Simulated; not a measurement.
# Magnetic state of CoPd3 from several starts, part 2 of 2

Aim: find out whether CoPd3 carries moments, and which collinear order costs least.

Plane-wave spin-polarised DFT; first run at PBEsol; each input names its own settings.

So far, largest site moment (μB): step 2 (order 1, typed as ferro ++) 2.18; step 3 (start 2: antiferro +−) 2.18.

In doubt: couplings from runs with rigid moments are approximate, which bears on exchange couplings and what follows from them.

### 4. Order 3, typed as antiferro q=(0,0,1/2) +−+−

Level of this step: PBEsol; plane-wave spin-polarised DFT, collinear, default PAW files, self-consistent single point.

Wavevectors q are in fractions of the reciprocal vectors of the first cell as typed.

This order needs a doubled cell of 16 atoms.

File input.yaml:

```yaml
crystal:
  lattice:
    - [5.4929139719, 0.0, 0.0]
    - [-2.746456986, 4.7570030405, 0.0]
    - [0.0, 0.0, 8.930432]
  atoms:
    - { symbol: Co, position: [0.66666667, 0.33333333, 0.125], spin: 2.0 }
    - { symbol: Co, position: [0.66666667, 0.33333333, 0.625], spin: -2.0 }
    - { symbol: Co, position: [0.33333333, 0.66666667, 0.375], spin: 2.0 }
    - { symbol: Co, position: [0.33333333, 0.66666667, 0.875], spin: -2.0 }
    - { symbol: Pd, position: [0.339552, 0.169776, 0.375] }
    - { symbol: Pd, position: [0.339552, 0.169776, 0.875] }
    - { symbol: Pd, position: [0.830224, 0.169776, 0.375] }
    - { symbol: Pd, position: [0.830224, 0.169776, 0.875] }
    - { symbol: Pd, position: [0.830224, 0.660448, 0.375] }
    - { symbol: Pd, position: [0.830224, 0.660448, 0.875] }
    - { symbol: Pd, position: [0.660448, 0.830224, 0.125] }
    - { symbol: Pd, position: [0.660448, 0.830224, 0.625] }
    - { symbol: Pd, position: [0.169776, 0.830224, 0.125] }
    - { symbol: Pd, position: [0.169776, 0.830224, 0.625] }
    - { symbol: Pd, position: [0.169776, 0.339552, 0.125] }
    - { symbol: Pd, position: [0.169776, 0.339552, 0.625] }
magnetization:
  spin_polarized: true
kpoints:
  mp_grid: { grid: [10, 10, 5] }
hamiltonian:
  xc: pbesol
scf:
  occupations: { method: fermi_dirac, width: 0.05 }
  lower_state_search: "off"
checkpoint:
  write: ground.run
  compress: false
  write_wavefunctions: false
  write_every: 100000
```

Command:

```sh
> dft run input.yaml --threads 4 --pin off --max-ram 8192MiB --backend cpu --events-out ev --progress --plain --runs-dir out
```

Numbers of over 12 decimals in the logs are rounded to 6 here.

What it wrote:

```text
[...]
Crystal: 16 atoms, lattice volume = 233.350 Å³
Basis set: ecut = 420 eV, 4571 PW (Γ)
Bands: 176, of which v1, the nominal top of the filled ones, is band 142 counted from 1 (141 counted from 0)
Symmetry: 12 space group operations
[...]
k-points: 58 of 500
[...]
Starting moments: Σ|m| = 8 μB on 4 of 16 sites
[...]
Free energy (F): -103250.000825 eV
[...]
Internal energy: -103249.777450 eV  (E = F + TS)
E sigma→0 (E₀):  -103249.889138 eV
Entropy (-TS):   -0.223375 eV (-13.961 meV/atom)
Fermi energy:    18.287536 eV
[...]
[key lines of the parts left out:]
SCF converged after 20 iterations
Magnetization: 0.0000 μB (142.0000 up, 142.0000 down)
```

It took 66 s on 4 threads of Arm Neoverse V1, shared host; peak memory 2.8 GiB.

Site moment by atom:

```tsv
atom	site moment (μB)
Co1	2.20
Co2	-2.20
Co3	2.20
Co4	-2.20
Pd5	0.11
Pd6	-0.11
Pd7	0.11
Pd8	-0.11
Pd9	0.11
Pd10	-0.11
Pd11	0.11
Pd12	-0.11
Pd13	0.11
Pd14	-0.11
Pd15	0.11
Pd16	-0.11
```

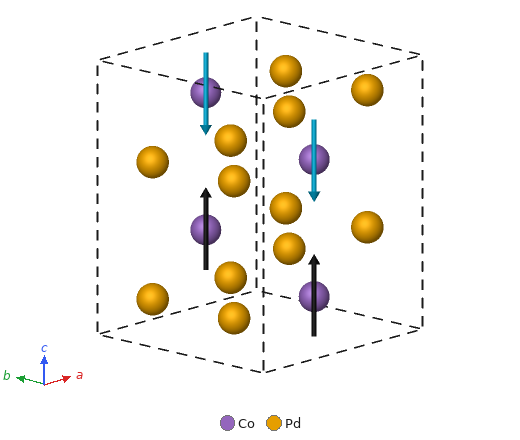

Site moment as arrows, the longest 2.20 μB. Up and down stand for the sign. Arrows give size and sign along the axis of quantisation, drawn up and down the page. The two directions have two colours.

The run ends antiferromagnetic, with moments up to 2.20 μB, 25.0 meV an atom above the first run in free energy.

### 5. Run 4 (antiferro q=(0,1/2,0) +−+−)

The density is converged from the given moments; the state reached depends on that start.

The cell is doubled to 16 atoms to hold this order.

This run holds the same structure in another cell (b 5.493 → 10.986 Å, c 8.930 → 4.465 Å).

File input.yaml:

```yaml
crystal:
  lattice:
    - [5.4929139719, 0.0, 0.0]
    - [-5.492913972, 9.514006081, 0.0]
    - [0.0, 0.0, 4.465216]
  atoms:
    - { symbol: Co, position: [0.66666667, 0.166666665, 0.25], spin: 2.0 }
    - { symbol: Co, position: [0.66666667, 0.666666665, 0.25], spin: -2.0 }
    - { symbol: Co, position: [0.33333333, 0.333333335, 0.75], spin: 2.0 }
    - { symbol: Co, position: [0.33333333, 0.833333335, 0.75], spin: -2.0 }
    - { symbol: Pd, position: [0.339552, 0.084888, 0.75] }
    - { symbol: Pd, position: [0.339552, 0.584888, 0.75] }
    - { symbol: Pd, position: [0.830224, 0.084888, 0.75] }
    - { symbol: Pd, position: [0.830224, 0.584888, 0.75] }
    - { symbol: Pd, position: [0.830224, 0.330224, 0.75] }
    - { symbol: Pd, position: [0.830224, 0.830224, 0.75] }
    - { symbol: Pd, position: [0.660448, 0.415112, 0.25] }
    - { symbol: Pd, position: [0.660448, 0.915112, 0.25] }
    - { symbol: Pd, position: [0.169776, 0.415112, 0.25] }
    - { symbol: Pd, position: [0.169776, 0.915112, 0.25] }
    - { symbol: Pd, position: [0.169776, 0.169776, 0.25] }
    - { symbol: Pd, position: [0.169776, 0.669776, 0.25] }
magnetization:
  spin_polarized: true
kpoints:
  mp_grid: { grid: [10, 5, 10] }
hamiltonian:
  xc: pbesol
scf:
  occupations: { method: fermi_dirac, width: 0.05 }
  lower_state_search: "off"
checkpoint:
  write: ground.run
  compress: false
  write_wavefunctions: false
  write_every: 100000
```

What it wrote:

```text
[...]
Crystal: 16 atoms, lattice volume = 233.350 Å³
Basis set: ecut = 420 eV, 4583 PW (Γ)
Bands: 176, of which v1, the nominal top of the filled ones, is band 142 counted from 1 (141 counted from 0)
Symmetry: 8 space group operations
[...]
k-points: 108 of 500
[...]
Starting moments: Σ|m| = 8 μB on 4 of 16 sites
[...]
Free energy (F): -103250.058876 eV
[...]
Internal energy: -103249.831118 eV  (E = F + TS)
E sigma→0 (E₀):  -103249.944997 eV
Entropy (-TS):   -0.227758 eV (-14.235 meV/atom)
Fermi energy:    18.310052 eV
[...]
[key lines of the parts left out:]
SCF converged after 25 iterations
Magnetization: 0.0001 μB (142.0000 up, 142.0000 down)
```

It took 5.7 min on 4 threads; peak memory 5 GiB.

The run ends antiferromagnetic, with moments up to 2.21 μB, 21.4 meV an atom above the first run in free energy.

### 6. The states side by side

Lowest of the starts tried; no proof of the ground state. Ranking, by row:

```tsv
typed order	final state	order kept	energy over the lowest (meV an atom)	energy (meV a magnetic atom)	largest moment (μB)	net moment (μB a cell)	atoms
ferro ++	ferromagnetic	yes	0	0	2.184	6.36	8
antiferro q=(0,1/2,0) +-+-	antiferromagnetic	yes	21.38	85.53	2.206	0	16
antiferro q=(0,0,1/2) +-+-	antiferromagnetic	yes	25.01	100	2.198	0	16
antiferro +-	antiferromagnetic	yes	32.19	128.8	2.177	0	8
```

### 7. Do the couplings give these energies?

Couplings from a run on the lowest state (rigid moments), the nearest shells, then any above a tenth of the largest J:

```tsv
pair	distance (Å)	mean J (meV)	range within the shell (meV)
Co–Co	3.88	4.40	0
Co–Co	4.47	2.07	0
Co–Co	5.49	0.930	0
Co–Co	6.72	0.749	0
Co–Co	7.08	0.104	0
Co–Co	7.41	-0.641	0
Co–Co	8.68	-0.0213	0
Co–Co	8.93	-0.369	0
Co–Co	10.99	1.23	0
```

With E = −Σ J e·e over ordered pairs, summed pair by pair out to 11.65 Å, the orders cost (meV a magnetic atom):

```tsv
typed order	self-consistent	from the couplings
ferro ++	0.0	0.0
antiferro q=(0,1/2,0) +-+-	85.5	36.1
antiferro q=(0,0,1/2) +-+-	100.0	37.8
antiferro +-	128.8	54.4
```

### 8. Results

| Item | Value |
| --- | --- |
| lowest state found | ferromagnetic (typed ferro ++) |
| largest site moment in that state | 2.18 μB |
| net moment a cell in that state | 6.36 μB |
| next state | antiferromagnetic, 85.5 meV a magnetic atom higher |

**Reading.** Of the runs that finished, the ferromagnetic state from the start «ferro ++» lies lowest, with moments up to 2.18 μB, 86 meV a magnetic atom below the next, an antiferromagnetic state. The moments on Co change by no more than 2 % between the orders, so they keep their size. The couplings rank the orders as the self-consistent runs do; the largest miss is 74.4 meV, on an order at 129 meV.

To bear in mind: Only free energies at a smearing of 0.05 eV are compared; with states at the Fermi level the differences shift at zero width. Only 4 distinct collinear end states were compared; further patterns, canted and longer-period orders are not in the ranking. The cell is a computed entry of a database, at its computed volume; whether it is the phase that this substance takes at low temperature was not checked, so the results belong to this structure alone. The self-consistent state leaves out spin–orbit coupling, though moments sit on 4d or 5d atoms. The program's own search for lower states was off in the run that this rests on.

[Logs and program files are shortened in this print: banners, set-up blocks, solver, clock and traceback lines can be left out without a mark of their own.]

[Logs are printed without paths, hosts, clocks, repeated set-up lines and the standing remarks that a program may print on its own settings, such as how far it seeks lower states.]

[Hosts, paths, dates, database ids (printed as entryN), source tags and the programs' standing remarks are cut or masked in the printed files.]

[Where a cell is said to come from a database of computed structures, the database is the Materials Project.]
